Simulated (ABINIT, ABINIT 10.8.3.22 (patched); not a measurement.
**MgO (Fm-3m): changed settings of a GW run in ABINIT**

A base run on MgO (Fm-3m), then changed inputs.

Calculated with ABINIT 10.8.3.22 (patched build); PBEsol and many-body steps on it, plane waves.

### 1. The structure

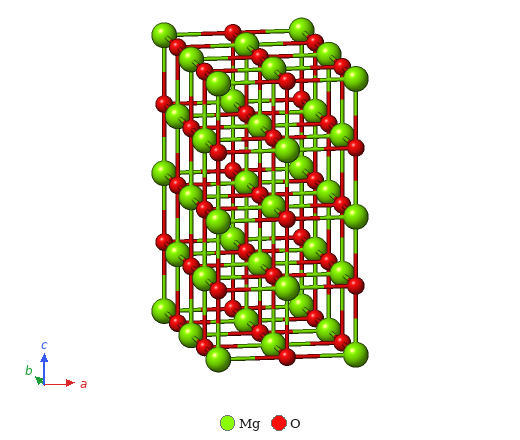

The cell as given, slightly off an axis (magnesium green, oxygen red). 1×2×2 cells are drawn. This picture shows the conventional cell, with its axes. Some periodic images of atoms are drawn too.

The cell and positions are those that the Materials Project relaxed with its own functionals (PBE, PBE+U or r2SCAN), kept fixed.

### 2. Screening, 4×4×4 mesh, 19 bands, screening to 108.8 eV

This step: ABINIT 10.8.3.22 (patched build); RPA screening on PBEsol, plane waves, norm-conserving pseudopotentials.

The RPA dielectric matrix is built and inverted for each q.

run.abi reads:

```
acell 3*1.0 Angstrom
rprim 
  -0.000000000000 2.097001392700 2.097001392700
  2.097001392700 0.000000000000 2.097001392700
  2.097001392700 2.097001392700 0.000000000000
ntypat 2
znucl 12 8
natom 2
typat 1 2
xred 
  0.000000000000 0.000000000000 0.000000000000
  0.500000000000 0.500000000000 0.500000000000
pp_dirpath "pseudos"
pseudos "Mg.upf, O.upf"
ecut 38
ngkpt 4 4 4
nshiftk 1
shiftk 0 0 0
kptopt 1
chksymbreak 0
istwfk *1
occopt 1
irdwfk 1
optdriver 3
nband 19
ecuteps 4
inclvkb 2
awtr 1
symchi 1
indata_prefix "in"
outdata_prefix "out"
tmpdata_prefix "tmp"
```

Launch:

```console
$ abinit run.abi > log
```

The program printed:

```text
.Version 10.8.3.22 of ABINIT. v10.8.2 released Aug 2026.

 Symmetries : space group Fm -3 m (#225); Bravais cF (face-center cubic)
[... echo of the input left out ...]
== DATASET  1 ==================================================================
-   mpi_nproc: 1, omp_nthreads: -1 (-1 if OMP is not activated)

--- !DatasetInfo
iteration_state: {dtset: 1, }
dimensions: {natom: 2, nkpt: 8, mband: 19, nsppol: 1, nspinor: 1, nspden: 1, mpw: 1411, }
cutoff_energies: {ecut:  38.0, pawecutdg:  -1.0, }
electrons: {nelect:   1.60000000E+01, charge:   0.00000000E+00, occopt:   1.00000000E+00, tsmear:   1.00000000E-02, }

 SCREENING: Calculation of the susceptibility and dielectric matrices

 Based on a program developped by R.W. Godby, V. Olevano, G. Onida, and L. Reining.
 Incorporated in ABINIT by V. Olevano, G.-M. Rignanese, and M. Torrent.
.Using double precision arithmetic ; gwpc =  8

[... cell and pseudopotentials left out ...]
--------------------------------------------------------------------------------

 ==== K-mesh for the wavefunctions ====
 Number of points in the irreducible wedge :     8
[... list of points left out ...]
 Together with 48 symmetry operations and time-reversal symmetry
 yields    64 points in the full Brillouin Zone.

 ==== Q-mesh for the screening function ====
 Number of points in the irreducible wedge :     8
[... list of points left out ...]
 Together with 48 symmetry operations and time-reversal symmetry
 yields    64 points in the full Brillouin Zone.

 setmesh: FFT mesh size selected  =    24x   24x   24
          total number of points  =        13824

 vcoul_init : cutoff-mode = AUXILIARY_FUNCTION
 q-points for optical limit:   1
     1)      0.000010    0.000020    0.000030

- screening: taking advantage of time-reversal symmetry
- Maximum band index for partially occupied states nbvw = 8
- Remaining bands to be divided among processors   nbcw = 11
- Number of bands treated by each node ~11

 Number of electrons calculated from density =   16.0000; Expected =   16.0000
 average of density, n =  0.128557
 r_s =    1.2291
 omega_plasma =   34.5863 [eV]

 calculating chi0 at frequencies [eV] :
  1    0.000000E+00    0.000000E+00
  2    0.000000E+00    3.458631E+01

--------------------------------------------------------------------------------
  q-point number  1        q = ( 0.000000, 0.000000, 0.000000) [r.l.u.]
--------------------------------------------------------------------------------
[... chi0 elements left out ...]
 For q-point:  0.000010 0.000020 0.000030
  dielectric constant =   3.2372
  dielectric constant without local fields =   3.4266

  Average fulfillment of the sum rule on Im[epsilon] for q-point    1 :     16.28  [%]
[... wings left out ...]
  q-point number  2        q = ( 0.250000, 0.000000, 0.000000) [r.l.u.]
--------------------------------------------------------------------------------
[... chi0 elements left out ...]
  Average fulfillment of the sum rule on Im[epsilon] for q-point    2 :     37.11  [%]

 [... 6 further q-points ...]
```

Wall time 4.2 s (1 MPI rank of AMD EPYC 7R32 (Zen 2), shared host); peak memory 0.1 GiB.

This step gave:

| Property | Result |
| --- | --- |
| ε∞ with local fields, on this mesh, along the program's q direction | 3.237 |
| the same without local fields | 3.427 |
| plasma frequency | 34.59 eV |
| plane waves in the screening matrix | 59 |

Local fields lower ε∞ by 6 %. On a Γ-centred mesh this coarse the value itself is usually too large, while a short band sum pulls it down.

### 3. Base

The self-energy is evaluated for the states that the input lists, and the levels follow from it, in one-shot runs by the linearised quasiparticle equation.

This step: G0W0 on PBEsol, plane waves, norm-conserving pseudopotentials.

Changes to run.abi since step 2:

```diff
@@ -23,8 +23,15 @@
 irdwfk 1
-optdriver 3
+optdriver 4
 nband 19
+gwcalctyp 0
+ecutsigx 38
+symsigma 1
+nkptgw 1
+kptgw 
+  0.0000000000 0.0000000000 0.0000000000
+bdgw 
+  6 12
 ecuteps 4
-inclvkb 2
-awtr 1
-symchi 1
+irdscr 1
+ppmodel 1
 indata_prefix "in"
```

Launch:

```console
$ abinit run.abi > log
```

The program printed:

```text
.Version 10.8.3.22 of ABINIT. v10.8.2 released Aug 2026.

 Symmetries : space group Fm -3 m (#225); Bravais cF (face-center cubic)
[... echo of the input left out ...]
== DATASET  1 ==================================================================
-   mpi_nproc: 1, omp_nthreads: -1 (-1 if OMP is not activated)

--- !DatasetInfo
iteration_state: {dtset: 1, }
dimensions: {natom: 2, nkpt: 8, mband: 19, nsppol: 1, nspinor: 1, nspden: 1, mpw: 1411, }
cutoff_energies: {ecut:  38.0, pawecutdg:  -1.0, }
electrons: {nelect:   1.60000000E+01, charge:   0.00000000E+00, occopt:   1.00000000E+00, tsmear:   1.00000000E-02, }

 SIGMA: Calculation of the GW corrections

 Based on a program developped by R.W. Godby, V. Olevano, G. Onida, and L. Reining.
 Incorporated in ABINIT by V. Olevano, G.-M. Rignanese, and M. Torrent.
.Using double precision arithmetic ; gwpc =  8

[... cell and pseudopotentials left out ...]
--------------------------------------------------------------------------------

 ==== K-mesh for the wavefunctions ====
 Number of points in the irreducible wedge :     8
[... list of points left out ...]
 Together with 48 symmetry operations and time-reversal symmetry
 yields    64 points in the full Brillouin Zone.

 ==== Q-mesh for screening function ====
 Number of points in the irreducible wedge :     8
[... list of points left out ...]
 Together with 48 symmetry operations and time-reversal symmetry
 yields    64 points in the full Brillouin Zone.

 vcoul_init : cutoff-mode = AUXILIARY_FUNCTION
 q-points for optical limit:   1
     1)      0.000010    0.000020    0.000030
 setmesh: FFT mesh size selected  =    32x   32x   32
          total number of points  =        32768

 Number of electrons calculated from density =   16.0000; Expected =   16.0000
 average of density, n =  0.128557
 r_s =    1.2291
 omega_plasma =   34.5863 [eV]

 === KS Band Gaps ===
  >>>> For spin  1
   Minimum direct gap =   4.7906 [eV], located at k-point      :   0.0000  0.0000  0.0000
   Fundamental gap    =   4.7906 [eV], Top of valence bands at :   0.0000  0.0000  0.0000
                                       Bottom of conduction at :   0.0000  0.0000  0.0000
 SIGMA fundamental parameters:
 PLASMON POLE MODEL  1
 number of plane-waves for SigmaX                 1411
 number of plane-waves for SigmaC and W             59
 number of plane-waves for wavefunctions          1411
 number of bands                                    19
 number of independent spin polarizations            1
 number of spinorial components                      1
 number of k-points in IBZ                           8
 number of q-points in IBZ                           8
 number of symmetry operations                      48
 number of k-points in BZ                           64
 number of q-points in BZ                           64
 number of frequencies for dSigma/dE                 9
 frequency step for dSigma/dE [eV]                0.25
 number of omega for Sigma on real axis              0
 max omega for Sigma on real axis  [eV]           0.00
 zcut for avoiding poles [eV]                     0.10

 EPSILON^-1 parameters (SCR file):
 dimension of the eps^-1 matrix on file             59
 dimension of the eps^-1 matrix used                59
 number of plane-waves for wavefunctions          1411
 number of bands                                    19
 number of q-points in IBZ                           8
 number of frequencies                               2
 number of real frequencies                          1
 number of imag frequencies                          1

 matrix elements of self-energy operator (all in [eV])

 Perturbative Calculation

--- !SelfEnergy_ee
iteration_state: {dtset: 1, }
kpoint     : [   0.000,    0.000,    0.000, ]
spin       : 1
KS_gap     :    4.791
QP_gap     :    7.207
Delta_QP_KS:    2.417
data: !SigmaeeData |
     Band     E0 <VxcDFT>   SigX SigC(E0)      Z dSigC/dE  Sig(E)    E-E0       E
        6   4.726 -19.932 -25.529   4.670   0.807  -0.239 -20.681  -0.749   3.977
        7   4.726 -19.932 -25.529   4.670   0.807  -0.239 -20.681  -0.749   3.977
        8   4.726 -19.932 -25.529   4.670   0.807  -0.239 -20.681  -0.749   3.977
        9   9.517 -13.775  -8.863  -2.960   0.854  -0.170 -12.107   1.667  11.184
       10  20.587  -9.931  -3.721  -3.615   0.866  -0.155  -7.684   2.247  22.834
       11  20.587  -9.931  -3.721  -3.615   0.866  -0.155  -7.684   2.247  22.834
       12  20.587  -9.931  -3.721  -3.615   0.866  -0.155  -7.684   2.247  22.834

== END DATASET(S) ==============================================================
================================================================================

 -outvars: echo values of variables after computation  --------
           etotal      0.0000000000E+00
            nband          19
             nkpt           8
          spgroup         225
 [... the other variables as echoed above ...]

 Calculation completed.
```

The job ended after 2.4 s (1 MPI rank; peak memory 0.11 GiB).

Numbers from this step:

| Property | Result |
| --- | --- |
| G0W0 gap on the points computed | 7.207 eV |
| starting gap on the mesh | 4.791 eV |
| k of the valence top | 0, 0, 0 |
| k of the conduction bottom | 0, 0, 0 |
| Z at the valence top | 0.807 |
| Z at the conduction bottom | 0.854 |
| least direct G0W0 gap on the computed points | 7.207 eV |

The gap on the mesh goes from 4.79 eV to 7.21 eV, a correction of +2.42 eV.

### 4. Scissors in G

Changes to run.abi since step 3:

```diff
@@ -36,2 +36,3 @@
 ppmodel 1
+mbpt_sciss 1.0 eV
 indata_prefix "in"
```

Launch:

```console
$ abinit run.abi > log
```

The program printed:

```text
.Version 10.8.3.22 of ABINIT. v10.8.2 released Aug 2026.

 Symmetries : space group Fm -3 m (#225); Bravais cF (face-center cubic)
[... echo of the input left out ...]
== DATASET  1 ==================================================================
-   mpi_nproc: 1, omp_nthreads: -1 (-1 if OMP is not activated)

--- !DatasetInfo
iteration_state: {dtset: 1, }
dimensions: {natom: 2, nkpt: 8, mband: 19, nsppol: 1, nspinor: 1, nspden: 1, mpw: 1411, }
cutoff_energies: {ecut:  38.0, pawecutdg:  -1.0, }
electrons: {nelect:   1.60000000E+01, charge:   0.00000000E+00, occopt:   1.00000000E+00, tsmear:   1.00000000E-02, }

 SIGMA: Calculation of the GW corrections

 Based on a program developped by R.W. Godby, V. Olevano, G. Onida, and L. Reining.
 Incorporated in ABINIT by V. Olevano, G.-M. Rignanese, and M. Torrent.
.Using double precision arithmetic ; gwpc =  8

[... cell and pseudopotentials left out ...]
--------------------------------------------------------------------------------

 ==== K-mesh for the wavefunctions ====
 Number of points in the irreducible wedge :     8
[... list of points left out ...]
 Together with 48 symmetry operations and time-reversal symmetry
 yields    64 points in the full Brillouin Zone.

 ==== Q-mesh for screening function ====
 Number of points in the irreducible wedge :     8
[... list of points left out ...]
 Together with 48 symmetry operations and time-reversal symmetry
 yields    64 points in the full Brillouin Zone.

 vcoul_init : cutoff-mode = AUXILIARY_FUNCTION
 q-points for optical limit:   1
     1)      0.000010    0.000020    0.000030
 setmesh: FFT mesh size selected  =    32x   32x   32
          total number of points  =        32768

 Number of electrons calculated from density =   16.0000; Expected =   16.0000
[...]
number of frequencies for dSigma/dE                 9
 frequency step for dSigma/dE [eV]                0.25
 number of omega for Sigma on real axis              0
 max omega for Sigma on real axis  [eV]           0.00
 zcut for avoiding poles [eV]                     0.10
 scissor energy [eV]                              1.00

 EPSILON^-1 parameters (SCR file):
 dimension of the eps^-1 matrix on file             59
 dimension of the eps^-1 matrix used                59
 number of plane-waves for wavefunctions          1411
 number of bands                                    19
 number of q-points in IBZ                           8
 number of frequencies                               2
 number of real frequencies                          1
 number of imag frequencies                          1

 matrix elements of self-energy operator (all in [eV])

 Perturbative Calculation

--- !SelfEnergy_ee
iteration_state: {dtset: 1, }
kpoint     : [   0.000,    0.000,    0.000, ]
spin       : 1
KS_gap     :    4.791
QP_gap     :    7.308
Delta_QP_KS:    2.518
data: !SigmaeeData |
     Band     E0 <VxcDFT>   SigX SigC(E0)      Z dSigC/dE  Sig(E)    E-E0       E
        6   4.726 -19.932 -25.529   4.697   0.808  -0.237 -20.659  -0.728   3.998
        7   4.726 -19.932 -25.529   4.697   0.808  -0.237 -20.659  -0.728   3.998
        8   4.726 -19.932 -25.529   4.697   0.808  -0.237 -20.659  -0.728   3.998
        9   9.517 -13.775  -8.863  -2.989   0.855  -0.169 -11.985   1.790  11.306
       10  20.587  -9.931  -3.721  -3.621   0.866  -0.155  -7.555   2.376  22.963
       11  20.587  -9.931  -3.721  -3.621   0.866  -0.155  -7.555   2.376  22.963
       12  20.587  -9.931  -3.721  -3.621   0.866  -0.155  -7.555   2.376  22.963

== END DATASET(S) ==============================================================
================================================================================

 -outvars: echo values of variables after computation  --------
           etotal      0.0000000000E+00
            nband          19
             nkpt           8
          spgroup         225
 [... the other variables as echoed above ...]

 Calculation completed.
```

Run time: 2.4 s. Hardware: 1 MPI rank; peak memory 0.11 GiB.

Numbers from this step:

```
G0W0 gap on the points computed              : 7.308 eV
starting gap on the mesh                     : 4.791 eV
k of the valence top                         : 0, 0, 0
k of the conduction bottom                   : 0, 0, 0
Z at the valence top                         : 0.808
Z at the conduction bottom                   : 0.855
least direct G0W0 gap on the computed points : 7.308 eV
```

### 5. Exchange cutoff

Changes to run.abi since step 4:

```diff
@@ -26,3 +26,3 @@
 gwcalctyp 0
-ecutsigx 38
+ecutsigx 11.4
 symsigma 1
@@ -36,3 +36,2 @@
 ppmodel 1
-mbpt_sciss 1.0 eV
 indata_prefix "in"
```

Launch:

```console
$ abinit run.abi > log
```

The program printed:

```text
.Version 10.8.3.22 of ABINIT. v10.8.2 released Aug 2026.

 Symmetries : space group Fm -3 m (#225); Bravais cF (face-center cubic)
[... echo of the input left out ...]
== DATASET  1 ==================================================================
-   mpi_nproc: 1, omp_nthreads: -1 (-1 if OMP is not activated)

--- !DatasetInfo
iteration_state: {dtset: 1, }
dimensions: {natom: 2, nkpt: 8, mband: 19, nsppol: 1, nspinor: 1, nspden: 1, mpw: 1411, }
cutoff_energies: {ecut:  38.0, pawecutdg:  -1.0, }
electrons: {nelect:   1.60000000E+01, charge:   0.00000000E+00, occopt:   1.00000000E+00, tsmear:   1.00000000E-02, }

 SIGMA: Calculation of the GW corrections

 Based on a program developped by R.W. Godby, V. Olevano, G. Onida, and L. Reining.
 Incorporated in ABINIT by V. Olevano, G.-M. Rignanese, and M. Torrent.
.Using double precision arithmetic ; gwpc =  8

[... cell and pseudopotentials left out ...]
--------------------------------------------------------------------------------

 ==== K-mesh for the wavefunctions ====
 Number of points in the irreducible wedge :     8
[... list of points left out ...]
 Together with 48 symmetry operations and time-reversal symmetry
 yields    64 points in the full Brillouin Zone.

 ==== Q-mesh for screening function ====
 Number of points in the irreducible wedge :     8
[... list of points left out ...]
 Together with 48 symmetry operations and time-reversal symmetry
 yields    64 points in the full Brillouin Zone.

 vcoul_init : cutoff-mode = AUXILIARY_FUNCTION
 q-points for optical limit:   1
     1)      0.000010    0.000020    0.000030
 setmesh: FFT mesh size selected  =    24x   24x   24
          total number of points  =        13824

 Number of electrons calculated from density =   16.0000; Expected =   16.0000
[...]
number of q-points in BZ                           64
 number of frequencies for dSigma/dE                 9
 frequency step for dSigma/dE [eV]                0.25
 number of omega for Sigma on real axis              0
 max omega for Sigma on real axis  [eV]           0.00
 zcut for avoiding poles [eV]                     0.10

 EPSILON^-1 parameters (SCR file):
 dimension of the eps^-1 matrix on file             59
 dimension of the eps^-1 matrix used                59
 number of plane-waves for wavefunctions          1411
 number of bands                                    19
 number of q-points in IBZ                           8
 number of frequencies                               2
 number of real frequencies                          1
 number of imag frequencies                          1

 matrix elements of self-energy operator (all in [eV])

 Perturbative Calculation

--- !SelfEnergy_ee
iteration_state: {dtset: 1, }
kpoint     : [   0.000,    0.000,    0.000, ]
spin       : 1
KS_gap     :    4.791
QP_gap     :    7.140
Delta_QP_KS:    2.350
data: !SigmaeeData |
     Band     E0 <VxcDFT>   SigX SigC(E0)      Z dSigC/dE  Sig(E)    E-E0       E
        6   4.726 -19.932 -25.216   4.670   0.807  -0.239 -20.428  -0.496   4.229
        7   4.726 -19.932 -25.216   4.670   0.807  -0.239 -20.428  -0.497   4.229
        8   4.726 -19.932 -25.216   4.670   0.807  -0.239 -20.428  -0.496   4.229
        9   9.517 -13.775  -8.646  -2.960   0.854  -0.170 -11.922   1.853  11.370
       10  20.587  -9.931  -3.704  -3.615   0.866  -0.155  -7.669   2.262  22.849
       11  20.587  -9.931  -3.704  -3.615   0.866  -0.155  -7.669   2.262  22.849
       12  20.587  -9.931  -3.704  -3.615   0.866  -0.155  -7.669   2.262  22.849

== END DATASET(S) ==============================================================
================================================================================

 -outvars: echo values of variables after computation  --------
           etotal      0.0000000000E+00
            nband          19
             nkpt           8
          spgroup         225
 [... the other variables as echoed above ...]

 Calculation completed.
```

It took 2.3 s on 1 MPI rank; peak memory 0.1 GiB.

Numbers from this step:

| Property | Result |
| --- | --- |
| G0W0 gap on the points computed | 7.141 eV |
| starting gap on the mesh | 4.791 eV |
| k of the valence top | 0, 0, 0 |
| k of the conduction bottom | 0, 0, 0 |
| Z at the valence top | 0.807 |
| Z at the conduction bottom | 0.854 |
| least direct G0W0 gap on the computed points | 7.141 eV |

(Part 1 of 2 ends here.)

[Paths, hosts, dates, memory and timing lines, banners, echoed tables and standing remarks are left out of the program output.]

[Logs are printed without paths, hosts, clocks, repeated set-up lines and the standing remarks that a program may print on its own settings, such as how far it seeks lower states.]

[Runs of the session that timed out or met a known fault of the program may be left out.]

[Hosts, paths, dates, database ids (printed as entryN), source tags and the programs' standing remarks are cut or masked in the printed files.]

[G0W0 gaps are taken among the corrected bands and points alone; a level outside them can change the order at an edge.]

[Where the unnamed code stands beside ABINIT at settings called matched, ABINIT's density can come from a denser mesh and the files from another edition; pairs whose starting gaps differed by over 0.03 eV were left out, so agreement reads better than it is.]
